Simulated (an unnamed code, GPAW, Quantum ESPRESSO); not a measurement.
# Bands by layer and vacuum level of bilayer T-TaS2, part 7 of 7

How far below the vacuum do the levels of bilayer T-TaS2 lie, and where along the normal do they sit? The plain 1×1 cell leaves out the charge-density wave that the real sheet forms. Spin–orbit coupling is left out of the bands unless a step names it.

unnamed code, Quantum ESPRESSO 7.5 and GPAW 26.7.0; DFT, PBEsol, plane-wave PAW, default files, scalar-relativistic (the session's first sound run).

So far, work function, upper face (eV): step 3 (relaxing the atoms, PBEsol) 5.12; step 4 (layer-resolved bands, DOS and potential, PBEsol) 5.15; step 6 (Quantum ESPRESSO: planar potential) 5.15; step 9 (the same cell in GPAW, PBEsol, GPAW) 5.16.

## Step 10: GPAW with atomic orbitals

This step: DFT, PBEsol, PAW datasets of GPAW, numerical atomic orbitals (LCAO), scalar-relativistic (GPAW 26.7.0).

An atomic-orbital basis pays off in large cells; this run shows what it costs in accuracy.

run.py

```python
import json
import numpy as np
from ase import Atoms
from ase.parallel import paropen
from gpaw import GPAW, PW, FermiDirac, Mixer, MixerDif, setup_paths

setup_paths.insert(0, '.')
atoms = Atoms(['S', 'Ta', 'S', 'S', 'Ta', 'S'],
              cell=[[3.32, 0.0, 0.0], [-1.66, 2.875204, 0.0], [0.0, 0.0, 24.145]],
              scaled_positions=[[-0.0, -0.0, 0.681926], [0.333333, 0.666667, 0.618308], [0.666667, 0.333333, 0.555156], [0.333333, 0.666667, 0.444844], [0.666667, 0.333333, 0.381692], [0.0, 0.0, 0.318074]],
              pbc=(True, True, True))
params = dict(mode='lcao',
              xc='PBEsol',
              kpts={'size': (12, 12, 1), 'gamma': True},
              occupations=FermiDirac(0.02),
              nbands=-8,
              maxiter=200,
              txt='gs.txt',
              basis='dzp',
              h=0.2,
              mixer=Mixer(0.05, 8, 80))
atoms.calc = calc = GPAW(**params)
atoms.get_potential_energy()
ef = calc.get_fermi_level()
nk, ns = len(calc.get_ibz_k_points()), calc.get_number_of_spins()
out = dict(free=atoms.get_potential_energy(force_consistent=True), ef=ef, nel=calc.get_number_of_electrons(), cell=atoms.cell[:], frac=atoms.get_scaled_positions(wrap=False),
           eig=[[calc.get_eigenvalues(k, s) for k in range(nk)] for s in range(ns)], forces=atoms.get_forces(apply_constraint=False))
out['v'] = calc.get_electrostatic_potential().mean(axis=(0, 1))
out['site_potential'] = calc.get_atomic_electrostatic_potentials()
dos = calc.dos(shift_fermi_level=False)
e = ef + np.arange(-30, 12, 0.05)
out['e'], out['dos'] = e - ef, dos.raw_dos(e, width=0.12)
kpts = [[0.333333, 0.333333, 0.0], [0.316667, 0.316667, 0.0], [0.3, 0.3, 0.0], [0.283333, 0.283333, 0.0], ..., [0.35, 0.3, 0.0]]  # list cut here
bands = calc.fixed_density(kpts=kpts, symmetry='off', txt='bands.txt')
out['band_e'] = [[bands.get_eigenvalues(k, s) for k in range(len(kpts))] for s in range(ns)]
bands.write('bands.gpw', mode='all')
with paropen('out.json', 'w') as f:
    json.dump(out, f, default=lambda a: a.tolist())
```

Started as:

```bash
gpaw-setup -f PBEsol S > setup.log
gpaw-setup -f PBEsol Ta > setup.log
OMP_NUM_THREADS=1 mpirun -n 8 gpaw python run.py > run.log
```

Numbers of over 12 decimals in the logs are rounded to 6 here.

The log of the run:

```text
__  _  _
 | _ |_)|_||  |
 |__||  | ||/\| - 26.7.0

units:  Angstrom and eV
cores:  8
OpenMP: True

Versions:

Paths:

Git-hashes:

OMP_NUM_THREADS: 1

Environment variables:
  GPAW_CPUPY:          False
  GPAW_DEBUG:          False
  GPAW_MPI_BACKEND:    cgpaw
  GPAW_MPI_OPTIONS:    None
  GPAW_NO_C_EXTENSION: False
  GPAW_NO_GPU_MPI:     False
  GPAW_TRACE:          False
  GPAW_USE_GPUS:       False

Input parameters:
  mode=LCAO(),
  basis={'default': 'dzp'},
  h=0.2,
  kpts=MonkhorstPack(size=(12, 12, 1), gamma=True),
  maxiter=200,
  mixer=Pulay(name='pulay', nmaxold=8, beta=0.05, weight=80, sigma=0.015, g_ss=None),
  nbands=-8,
  occupations=Occupations(name='fermi-dirac', width=0.02, fixmagmom=False),
  xc=XC(name='PBEsol')

       S
         Ta

            S

         S

            Ta

       S

Atoms  # Å, Bohr magnetons
|   | symbol |         x |        y |         z |    initial magnetic moments |
|---|--------|-----------|----------|-----------|-----------------------------|
| 0 |      S |  0.000000 | 0.000000 | 16.465103 | ( 0.0000,  0.0000,  0.0000) |
| 1 |     Ta | -0.000002 | 1.916804 | 14.929047 | ( 0.0000,  0.0000,  0.0000) |
| 2 |      S |  1.660002 | 0.958400 | 13.404242 | ( 0.0000,  0.0000,  0.0000) |
| 3 |      S | -0.000002 | 1.916804 | 10.740758 | ( 0.0000,  0.0000,  0.0000) |
| 4 |     Ta |  1.660002 | 0.958400 |  9.215953 | ( 0.0000,  0.0000,  0.0000) |
| 5 |      S |  0.000000 | 0.000000 |  7.679897 | ( 0.0000,  0.0000,  0.0000) |

Unit cell  # Å
| periodic |         x |        y |         z |   lengths |     angles |
|----------|-----------|----------|-----------|-----------|------------|
|      yes |  3.320000 | 0.000000 |  0.000000 |  3.320000 |  90.000000 |
|      yes | -1.660000 | 2.875204 |  0.000000 |  3.320000 |  90.000000 |
|      yes |  0.000000 | 0.000000 | 24.145000 | 24.145000 | 120.000003 |

Number of symmetries: 2
Symmetry operations  # r_c * U_cc + t_c -> r_c
|   | kind |            matrix            |
|---|------|------------------------------|
| 0 |  E   |  1, 0, 0,  0, 1, 0,  0, 0, 1 |
| 1 |  i   | -1, 0, 0,  0,-1, 0,  0, 0,-1 |

BZ-sampling:
  Number of BZ points: 144
  Number of IBZ points: 74

  Monkhorst-Pack size: [12, 12, 1]
  Monkhorst-Pack shift: [0.041667, 0.041667, 0.0]

K-points  # in reciprocal-cell coordinates
|     |                                coordinates |     weight |
|-----|--------------------------------------------|------------|
|   0 | ( -0.00000000,  -0.00000000,   0.00000000) | 0.00694444 |
|   1 | ( -0.00000000,   0.08333333,   0.00000000) | 0.01388889 |
|   2 | ( -0.00000000,   0.16666667,   0.00000000) | 0.01388889 |
|   3 | ( -0.00000000,   0.25000000,   0.00000000) | 0.01388889 |
|   4 | ( -0.00000000,   0.33333333,   0.00000000) | 0.01388889 |
|   5 | ( -0.00000000,   0.41666667,   0.00000000) | 0.01388889 |
|   6 | ( -0.00000000,   0.50000000,   0.00000000) | 0.00694444 |
|   7 | (  0.08333333,  -0.41666667,   0.00000000) | 0.01388889 |
|   8 | (  0.08333333,  -0.33333333,   0.00000000) | 0.01388889 |
|   9 | (  0.08333333,  -0.25000000,   0.00000000) | 0.01388889 |
| ... |                                            |            |
[...]
basis functions: 110
Spin-components: 1 (collinear spins)
Bands:           33
Projectors:      32
Spin-degeneracy: 2
Datatype:        <class 'complex'>

  Storage: CPU
  Wave functions: 4_297_920 bytes (537_240 per core)

Parallelization:
  kpt:    8
  domain: 1
  band:   1

Density:
  Valence electrons: 50.0
  Components: 1
  Grid points: [ 16  16 120]
  Charge: 0.0  # |e|

Potential:
  Grid points: [ 16  16 120]

species:
  S:
    name:    Sulfur
    Z:       16.0
    valence: 6
    core:    10
    charge:  0.0  # [|e|]
    compensation charges:
      type: gauss
      rc: 0.24  # [Å]
      lmax: 2
    cutoffs:
      filter: 1.77  # [Å]
      core: 1.66  # [Å]
    projectors
    | kind |    occ | energy [eV] | rcut [Å] |
    |------|--------|-------------|----------|
    |   3s |  2.000 |     -17.192 |    0.974 |
    |   3p |  4.000 |      -6.978 |    0.979 |
    |    s |        |      10.020 |    0.974 |
    |    p |        |      20.234 |    0.979 |
    |    d |        |       0.000 |    0.900 |

    LCAO basis set for S:
      Name: dzp
      File: S.dzp.basis.gz
      Number of radial functions: 5
      Number of spherical harmonics: 13
        l=0, rc=5.5156 Bohr: 3s-sz confined orbital
        l=1, rc=6.9375 Bohr: 3p-sz confined orbital
        l=0, rc=3.0469 Bohr: 3s-dz split-valence wave
        l=1, rc=3.9375 Bohr: 3p-dz split-valence wave
        l=2, rc=6.9375 Bohr: d-type Gaussian polarization
      Number of RI-basis functions 0

  Ta:
    name:    Tantalum
    Z:       73.0
    valence: 13
    core:    60
    charge:  0.0  # [|e|]
    compensation charges:
      type: gauss
      rc: 0.42  # [Å]
      lmax: 2
    cutoffs:
      filter: 2.36  # [Å]
      core: 3.45  # [Å]
    projectors
    | kind |    occ | energy [eV] | rcut [Å] |
    |------|--------|-------------|----------|
    |   5s |  2.000 |     -72.818 |    1.365 |
    |   6s |  2.000 |      -5.457 |    1.365 |
    |   5p |  6.000 |     -39.444 |    1.349 |
    |   6p |  0.000 |      -1.369 |    1.349 |
[...]
Spin-components: 1 (collinear spins)
Bands:           33
Projectors:      32
Spin-degeneracy: 2
Datatype:        <class 'complex'>

  Storage: CPU
  Wave functions: 4_297_920 bytes (537_240 per core)

Parallelization:
  kpt:    8
  domain: 1
  band:   1

Density:
  Valence electrons: 50.0
  Components: 1
  Grid points: [ 16  16 120]
  Charge: 0.0  # |e|

Potential:
  Grid points: [ 16  16 120]

species:
  S:
    name:    Sulfur
    Z:       16.0
    valence: 6
    core:    10
    charge:  0.0  # [|e|]
    compensation charges:
      type: gauss
      rc: 0.24  # [Å]
      lmax: 2
    cutoffs:
      filter: 1.77  # [Å]
      core: 1.66  # [Å]
    projectors
    | kind |    occ | energy [eV] | rcut [Å] |
    |------|--------|-------------|----------|
    |   3s |  2.000 |     -17.192 |    0.974 |
    |   3p |  4.000 |      -6.978 |    0.979 |
    |    s |        |      10.020 |    0.974 |
    |    p |        |      20.234 |    0.979 |
    |    d |        |       0.000 |    0.900 |

    LCAO basis set for S:
      Name: dzp
      File: S.dzp.basis.gz
      Number of radial functions: 5
      Number of spherical harmonics: 13
        l=0, rc=5.5156 Bohr: 3s-sz confined orbital
        l=1, rc=6.9375 Bohr: 3p-sz confined orbital
        l=0, rc=3.0469 Bohr: 3s-dz split-valence wave
        l=1, rc=3.9375 Bohr: 3p-dz split-valence wave
        l=2, rc=6.9375 Bohr: d-type Gaussian polarization
      Number of RI-basis functions 0

  Ta:
    name:    Tantalum
    Z:       73.0
    valence: 13
    core:    60
    charge:  0.0  # [|e|]
    compensation charges:
      type: gauss
      rc: 0.42  # [Å]
      lmax: 2
    cutoffs:
      filter: 2.36  # [Å]
      core: 3.45  # [Å]
    projectors
    | kind |    occ | energy [eV] | rcut [Å] |
    |------|--------|-------------|----------|
    |   5s |  2.000 |     -72.818 |    1.365 |
    |   6s |  2.000 |      -5.457 |    1.365 |
    |   5p |  6.000 |     -39.444 |    1.349 |
    |   6p |  0.000 |      -1.369 |    1.349 |
    |   5d |  3.000 |      -3.632 |    1.307 |
    |    d |        |      23.579 |    1.307 |

    LCAO basis set for Ta:
      Name: dzp
      File: Ta.dzp.basis.gz
      Number of radial functions: 11
      Number of spherical harmonics: 29
        l=0, rc=3.4531 Bohr: 5s-sz confined orbital
        l=0, rc=9.2500 Bohr: 6s-sz confined orbital
        l=1, rc=4.1562 Bohr: 5p-sz confined orbital
        l=1, rc=13.0938 Bohr: 6p-sz confined orbital
        l=2, rc=7.7188 Bohr: 5d-sz confined orbital
        l=0, rc=2.2031 Bohr: 5s-dz split-valence wave
        l=0, rc=5.5781 Bohr: 6s-dz split-valence wave
        l=1, rc=2.6094 Bohr: 5p-dz split-valence wave
        l=1, rc=8.1250 Bohr: 6p-dz split-valence wave
        l=2, rc=4.5156 Bohr: 5d-dz split-valence wave
        l=1, rc=9.2500 Bohr: p-type Gaussian polarization
      Number of RI-basis functions 0

Reference energy: -891453.077937  # eV

eigensolver:
  <gpaw.new.lcao.eigensolver.LCAOEigensolver object at 0xc26d663bc80>
density mixing:
  Pulay-Mixer
  Linear mixing parameters: 0.05
  Old densities: 8
  Fourier metric: weight=80, sigma=0.015

occupation numbers:
  Fermi-Dirac:
    width: 0.0200  # eV

FastPoissonSolver using
    Stencil: 8*3+1=25 point O(h^6) finite-difference Laplacian
    FFT axes: [np.int64(0), np.int64(1), np.int64(2)]
    FST axes: []

xc functional:
  name: PBEsol with 2 nearest neighbor stencil
interpolation: tri-quintic # 5. degree polynomial

convergence criteria:
- Maximum [total energy] change in last 3 cyles: 0.0005 eV / valence electron
- Maximum integral of absolute [dens]ity change: 0.0001 electrons / valence electron
- Maximum integral of absolute [eigenst]ate change: 4e-08 eV^2 / valence electron
maximum number of iterations: 200

SCF iterations
|iter     |      energy | eigst |  dens |
|---------|-------------|-------|-------|
|iter:   1|  -43.734251 |      c|       |
|iter:   2|  -43.664290 |      c| -1.29 |
|iter:   3|  -43.434340 |      c| -1.32 |
|iter:   4|  -43.389585 |      c| -1.55 |
|iter:   5|  -43.398128 |      c| -1.75 |
|iter:   6|  -43.426403 |      c| -1.94 |
|iter:   7|  -43.378634 |      c| -1.83 |
|iter:   8|  -43.378143 |      c| -2.68 |
|iter:   9|  -43.377365c|      c| -2.74 |
|iter:  10|  -43.377361c|      c| -3.68 |
|iter:  11|  -43.377355c|      c| -3.76 |
|iter:  12|  -43.377355c|      c| -4.05c|

Converged in 12 steps
Energy contributions relative to reference atoms: (reference = -891453.077937)

Energy contributions:
  Kinetic:          57.307783
  Coulomb:         -58.869111
  Zero:              0.302385
  External:          0.000000
  Xc:              -42.116658
  Entropy:          -0.003511
  Spinorbit:         0.000000
  ----------------------------
  Free energy:     -43.379111
  Extrapolated:    -43.377355

dipole moment: (-10.649553, -18.445564, 0.000000)  # |e|*Ang

Fermi level: 1.316
Eigenvalues  # (at kpt = [-0.000, -0.000, 0.000])
| band index |      eig [eV] | occ [0-2] |
|------------|---------------|-----------|
|          0 |       -67.231 |     2.000 |
|        ... |               |           |
|         16 |        -2.547 |     2.000 |
|         17 |        -2.547 |     2.000 |
|         18 |        -1.886 |     2.000 |
|         19 |        -0.537 |     2.000 |
|         20 |         0.674 |     2.000 |
|         21 |         0.675 |     2.000 |
|         22 |         0.830 |     2.000 |
|         23 |         0.831 |     2.000 |
|         24 |         1.429 |     0.007 |
[...]
|         28 |         1.615 |     0.000 |
|         29 |         2.145 |     0.000 |
|         30 |         5.499 |     0.000 |
|         31 |         5.500 |     0.000 |
|         32 |         5.614 |     0.000 |

No gap
No difference between direct/indirect transitions

Forces  # eV/Ang
|        x |        y |        z |
|----------|----------|----------|
|  0.00002 | -0.00002 |  0.44623 |  # S    0
|  0.00004 | -0.00002 |  0.16998 |  # Ta   1
| -0.00007 |  0.00005 | -0.35655 |  # S    2
|  0.00007 | -0.00005 |  0.35655 |  # S    3
| -0.00004 |  0.00002 | -0.16998 |  # Ta   4
| -0.00002 |  0.00002 | -0.44623 |  # S    5

```

Hardware: 8 MPI ranks of AMD EPYC 7B13 (Zen 3), shared host.

Numbers from this step:

```
free energy               : -43.38 eV
Fermi energy              : 1.316 eV
work function, upper face : 5.175 eV
work function, lower face : 5.175 eV
DOS at the Fermi level    : 2.649 states/eV/cell
```

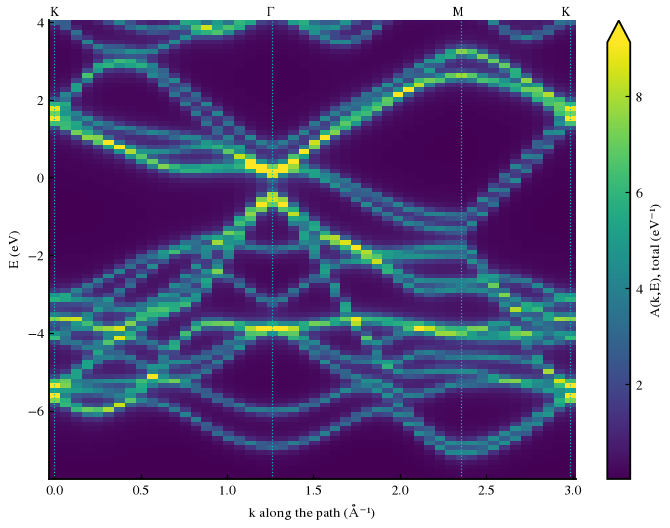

A(k,E), total over k along the path and E. Zero: Fermi level.

Peaks of A(k,E) at the labelled points: for each region the eleven nearest the zero at most, each over 6 % of that point's highest, and the highest may be left out; weight and spread sum the levels within three half widths or 0.3 eV, so near peaks share levels. Peaks of the spectral function, the first 40 of 82 rows:

| point | weight on | E (eV) | A (1/eV) | weight near the peak | rms spread of levels (eV) |
| --- | --- | --- | --- | --- | --- |
| K | total | -5.66 | 11.82 | 5 | 0.144 |
| K | total | -5.36 | 10.31 | 5 | 0.157 |
| K | total | -4.08 | 8.25 | 2 | 0 |
| K | total | -3.62 | 8.32 | 2 | 0.007 |
| K | total | -3.1 | 8.229 | 2 | 0 |
| K | total | 1.54 | 10.29 | 5 | 0.128 |
| K | total | 1.74 | 9.976 | 5 | 0.138 |
| K | total | 1.88 | 5.933 | 3 | 0.082 |
| K | top | -5.64 | 2.526 | 1.566 | 0.138 |
| K | top | -5.36 | 4.241 | 1.592 | 0.135 |
| K | top | -4.08 | 2.243 | 0.532 | 0 |
| K | top | -3.62 | 3.91 | 0.966 | 0.007 |
| K | top | -3.1 | 1.748 | 0.41 | 0 |
| K | top | 1.54 | 4.107 | 1.937 | 0.124 |
| K | top | 1.74 | 3.94 | 1.982 | 0.137 |
| K | top | 1.88 | 2.253 | 1.164 | 0.081 |
| K | middle | -5.66 | 6.806 | 1.868 | 0.046 |
| K | middle | -5.26 | 3.301 | 0.777 | 0.021 |
| K | middle | -4.08 | 3.764 | 0.937 | 0 |
| K | middle | -3.62 | 0.5 | 0.068 | 0.007 |
| K | middle | -3.1 | 4.733 | 1.179 | 0 |
| K | middle | 1.42 | 1.893 | 0.716 | 0.07 |
| K | middle | 1.54 | 2.08 | 1.126 | 0.138 |
| K | middle | 1.74 | 2.097 | 1.035 | 0.142 |
| K | middle | 1.9 | 1.449 | 0.672 | 0.085 |
| Γ | total | -6.92 | 4.008 | 1 | 0 |
| Γ | total | -6.02 | 4.024 | 1 | 0 |
| Γ | total | -3.88 | 15.14 | 4 | 0.019 |
| Γ | total | -3.2 | 4.24 | 1 | 0 |
| Γ | total | -1.86 | 4.089 | 1 | 0 |
| Γ | total | -0.64 | 9.891 | 4 | 0.078 |
| Γ | total | -0.5 | 9.977 | 4 | 0.078 |
| Γ | total | 0.12 | 16.34 | 5 | 0.07 |
| Γ | total | 0.82 | 4.299 | 1 | 0 |
| Γ | top | -6.92 | 1.265 | 0.315 | 0 |
| Γ | top | -6.02 | 1.56 | 0.389 | 0 |
| Γ | top | -3.88 | 5.261 | 1.39 | 0.019 |
| Γ | top | -3.2 | 1.325 | 0.31 | 0 |
| Γ | top | -1.86 | 1.342 | 0.329 | 0 |
| Γ | top | -0.64 | 2.609 | 1.062 | 0.078 |

The planar mean, electrostatic potential oscillates, so the rows of the table below give means over windows of 1.86 Å about each position, cut where the curve ends. Its maxima inside the range that stand out by 2 % of the span (Å: eV): 8.4: -6.88, 10.1: -7.14, 12.1: 3.85, 14.1: -7.14, 15.8: -6.88. Its minima: 7.6: -17.2, 9.3: -21.7, 10.8: -17.4, 13.4: -17.4, 14.9: -21.7, 16.5: -17.2.

From the Fermi level. Planar mean, electrostatic potential against z; means over each step:

| z (Å) | planar mean, electrostatic potential (eV) |
| --- | --- |
| 0.93 | 5.17 |
| 2.79 | 5.17 |
| 4.65 | 5.17 |
| 6.51 | 1.81 |
| 8.37 | -13.7 |
| 10.23 | -12.7 |
| 12.09 | 0.841 |
| 13.95 | -12.9 |
| 15.81 | -13.5 |
| 17.67 | 2.10 |
| 19.53 | 5.17 |
| 21.39 | 5.17 |
| 23.25 | 5.17 |

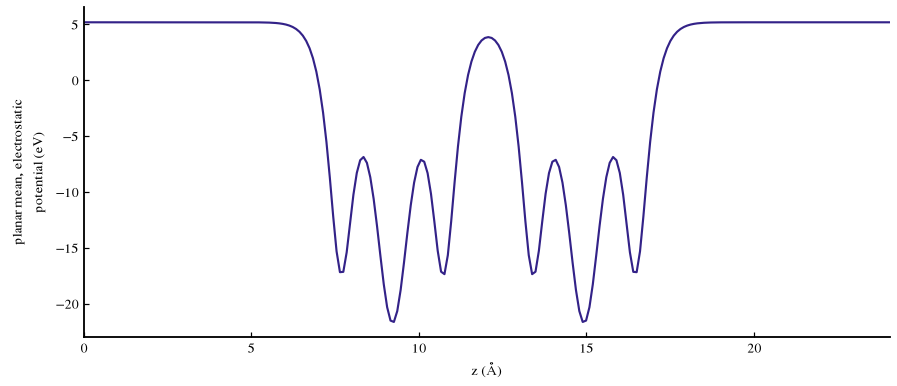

Planar mean, electrostatic potential, plotted against z.

The DOS has structure finer than the step of the table below, so its rows give means over 1 eV, whole bins alone (the curve runs from -16.3 to 3.5 eV). Peaks (eV: height): -13.1: 8.39, -5.5: 6.19, -4.7: 6.2, -3.9: 9.09, -2.6: 6.63, 2.5: 4.60, 2.9: 5.25.

Table of DOS by E, zero at the Fermi level; means over each step:

| E (eV) | DOS (states/eV/cell) |
| --- | --- |
| -15 | 0.405 |
| -14 | 1.62 |
| -13 | 5.91 |
| -12 | 0.0701 |
| -11 | 0 |
| -10 | 0 |
| -9 | 0 |
| -8 | 0 |
| -7 | 0.905 |
| -6 | 3.22 |
| -5 | 5.13 |
| -4 | 6.40 |
| -3 | 4.44 |
| -2 | 3.50 |
| -1 | 1.30 |
| 0 | 2.57 |
| 1 | 2.61 |
| 2 | 3.34 |
| 3 | 3.08 |

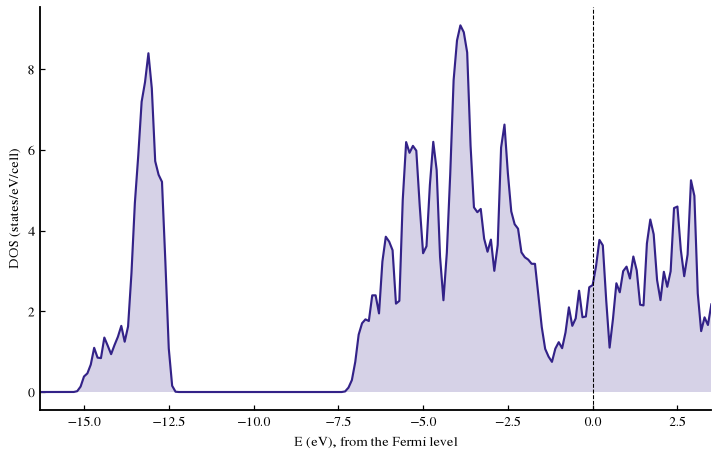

DOS, plotted against E.

Levels are drawn here with a half width of 0.08 eV, so heights of A(k,E) don't compare between steps with other widths.

## Step 11: Cross-check between programs

Same cell, functional and SCF mesh; potentials, basis and cutoffs are each program's own. Levels count from each run's own zero. The LCAO run uses a double-zeta polarised basis, which isn't converged: its levels can miss those of plane waves by tenths of an eV or more, filled ones included.

| quantity | unnamed code | QE | GPAW | GPAW LCAO |
| --- | --- | --- | --- | --- |
| work function, upper face (eV) | 5.15 | 5.15 | 5.16 | 5.17 |
| level at K (eV) | 1.38 | 1.38 | 1.37 | 1.40 |
| level at K (eV) | 1.50 | 1.50 | 1.49 | 1.54 |
| level at K (eV) | 1.72 | 1.73 | 1.71 | 1.73 |
| level at K (eV) | 1.91 | 1.91 | 1.90 | 1.91 |
| level at Γ (eV) | -0.55 | -0.56 | -0.54 | -0.49 |
| level at Γ (eV) | 0.15 | 0.16 | 0.15 | 0.14 |
| level at Γ (eV) | 0.18 | 0.18 | 0.17 | 0.14 |
| level at Γ (eV) | 0.25 | 0.26 | 0.26 | 0.30 |
| level at M (eV) | -1.99 | -2.00 | -1.99 | -2.00 |
| level at M (eV) | -1.75 | -1.76 | -1.75 | -1.76 |
| level at M (eV) | -1.34 | -1.34 | -1.33 | -1.35 |
| level at M (eV) | -0.97 | -0.97 | -0.96 | -0.99 |

## Step 12: Summary of results

```json
{
 "work function": "5.15 eV"
}
```

**Reading.** The Fermi level of bilayer T-TaS2 lies 5.15 eV below the vacuum. At 21.2 eV the valence spectrum has its highest listed peaks within 10.8 eV at 0.3 eV (Ta 5d), 2.5 eV (S 3p), 3.8 eV (Ta 5d), 4.7 eV (Ta 5d) and 5.2 eV (Ta 5d). At 1486.7 eV the valence spectrum has its highest listed peaks within 13 eV at 0.3 eV (Ta 5d), 2.6 eV (S 3p), 3.8 eV (Ta 5d), 4.7 eV (Ta 5d) and 5.2 eV (Ta 5d), and the deeper S 3s line at 13.1 eV is higher still. The shell named is the one with most of the intensity, cross sections included, not always the one with most states there. In the main run, from 1486.7 eV towards hard X-rays the S 3s share grows by 8 points, as its cross section falls more slowly with photon energy than those of the shells it gains on. The plane-wave programs agree on the work function, upper face to 0.01 eV. Over the 12 levels in this table, those of QE differ from the unnamed code's by 0.003 eV on average and 0.007 eV at most, matching each to the nearest level within 0.3 eV. Over the 12 levels in this table, those of GPAW differ from the unnamed code's by 0.006 eV on average and 0.011 eV at most, matching each to the nearest level within 0.3 eV. Over the 12 levels in this table, those of GPAW LCAO differ from the unnamed code's by 0.024 eV on average and 0.062 eV at most, matching each to the nearest level within 0.3 eV. The run has no spin polarisation and ends without a clear gap; magnetic or distorted states weren't searched for. This material forms a charge-density wave below an ordering temperature, which the 1×1 cell can't hold. The in-plane lattice is the parent's, not this functional's own. Small or evenly spaced maxima in the DOS and spectra can be ripples of the k-mesh. Spin–orbit coupling is left out, which matters for the heavy atoms here.

[Logs are printed without paths, hosts, clocks, repeated set-up lines and the standing remarks that a program may print on its own settings, such as how far it seeks lower states.]

[Hosts, paths, dates, database ids (printed as entryN), source tags and the programs' standing remarks are cut or masked in the printed files.]

[Maps of the electrostatic potential energy from the unnamed code leave out the sawtooth potential of an applied field or a dipole correction, so their vacuum need not be flat; work functions include it.]
